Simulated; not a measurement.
# Tc (P6_3/mmc, 2 atoms in the cell): vibrational entropy S against temperature, fitted and tested on a withheld row

System: Tc (P6_3/mmc, 2 atoms in the cell), 2 Tc in the cell. Cell as run: a = 2.723, b = 2.723, c = 4.360 Å, angles 90.0, 90.0, 120.0°, 2 atoms. From the study “Tc (P6_3/mmc, 2 atoms in the cell): phonons and vibrational spectra”.

Method: DFT PBEsol, scalar-relativistic, plane waves, PAW. Settings shared by all rows: cutoff 500 eV, 18×18×12 k-mesh, 6×6×4 q-mesh, Methfessel-Paxton occupations, smearing width 0.2 eV, PAW set dft. These are harmonic frequencies at zero temperature: anharmonic shifts, linewidths and thermal expansion are left out.

Harmonic thermodynamic functions per atom, from the density of states. Interpolated from a 6×6×4 q mesh.

Results; the value marked ? is withheld:

```tsv
temperature (K)	vibrational entropy S (J/mol-atom/K)
0	0.00
50	1.89
100	9.22
200	22.55
300	31.82
400	38.68
500	?
600	48.57
700	52.37
800	55.67
900	58.59
1000	61.20
```

What vibrational entropy S should the row at temperature = 500 K hold? Fit a suitable law to the other rows.

**Law.** At high temperature the harmonic entropy is S = 3R [ln(T/θ₀) + 1] + b/T², with kθ₀ the geometric mean of ħω, so S − 3R ln T is a straight line in 1/T² (3R = 24.943 J/(mol K), T in K). Only rows from 300 K up are used. In symbols, S − 3R ln T = c0 + c1 (10⁴/T²), with vibrational entropy S in J/mol-atom/K.

**Fit.** Least squares on 7 rows: the means are 0.0371096 for 10⁴/T² and -110.929 for S − 3R ln T; the sums about the means are Sxx = 0.00829651 and Sxy = 0.0533295. So c1 = Sxy/Sxx = 6.4279 and c0 = -110.929 − c1 × 0.0371096 = -111.167.

```tsv
temperature (K)	10⁴/T²	S − 3R ln T	computed	fit	computed − fit
300	0.11111	-110.4517	31.82	31.819	0.001
400	0.0625	-110.7675	38.68	38.682	-0.002
600	0.027778	-110.9912	48.57	48.573	-0.003
700	0.020408	-111.0362	52.37	52.370	0.000
800	0.015625	-111.0669	55.67	55.670	0.000
900	0.012346	-111.0849	58.59	58.587	0.003
1000	0.01	-111.1029	61.20	61.200	0.000
```

The intercept is 3R (1 − ln θ₀), so θ₀ = exp(1 − c0/3R) = 234 K, or 163 cm⁻¹.

**Prediction.** At temperature = 500 K, 10⁴/T² = 0.04, the fit gives S − 3R ln T = -110.9099, so the law predicts 44.104 J/mol-atom/K. The computed value is 44.10 J/mol-atom/K, within one unit of its last digit of the prediction. The row lies between fitted rows, so this is an interpolation.

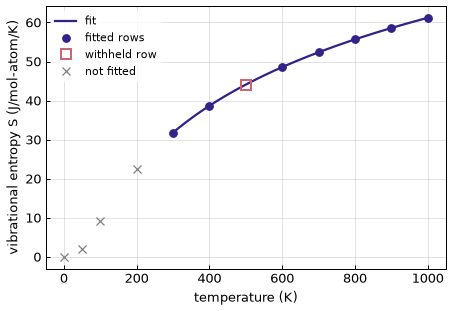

The rows, the fitted law and the withheld row.

Cost of the run (DFPT phonons, PBEsol, Tc, 2 atoms, k-mesh 18×18×12, cutoff 500 eV, q-mesh 6×6×4): 10 min of wall time on 4 threads of Intel Xeon 6975P-C (Granite Rapids), shared host.

[Logs are printed without paths, hosts, clocks, repeated set-up lines and the standing remarks that a program may print on its own settings, such as how far it seeks lower states.]

[Hosts, paths, dates, database ids (printed as entryN), source tags and the programs' standing remarks are cut or masked in the printed files.]
